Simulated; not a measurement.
# Magnons of Cs₂CrCl₄

Cs₂CrCl₄, tetragonal, space group I4/mmm (No. 139), with a = 5.108 Å and c = 16.820 Å. Magnons computed with PBEsol with a Hubbard term (U − J = 3.5 eV on Cr, a chosen value on which the result depends), from exchange couplings between the atomic moments.

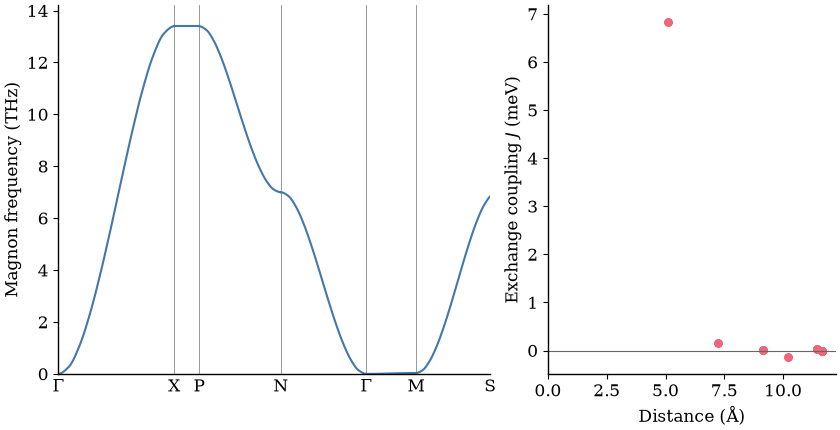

The order computed is ferromagnetic, with moments of 3.50 μB on Cr. It is the lowest of the few orders that were tried for this material, which needn't be the order found in nature. The one branch reaches up to 13.40 THz, at X and P. From Γ towards X the energy starts as the square of the wavevector, as it should in a ferromagnet. The right-hand panel shows the strongest couplings. The largest, 6.8 meV between Cr atoms 5.11 Å apart, favours parallel moments. Energies are minus the sum of J e·e′ over all pairs, each counted twice, with unit vectors e. The energy of a magnon is set by couplings divided by the moment that turns. Here that is 4.0 μB an atom, more than the 3.5 μB inside the region counted as the atom: part of the spin density lies outside it. Spin–orbit coupling, which would open a small gap at Γ, and the damping by electron–hole excitations are left out. In a metal that damping can wash out the upper part of the spectrum.

The structure is taken as given: this run doesn't tell whether it is the form that the compound takes at room conditions.

Measured cost: 7.5 min on 4 threads of AMD EPYC 7B13 (Zen 3), shared host (SCF, exchange couplings and bands, from a saved state, PBEsol+U, spin-polarised, Cs2CrCl4, 7 atoms, k-mesh 6×6×6, cutoff 420 eV). The earlier runs whose files it reads are not counted.
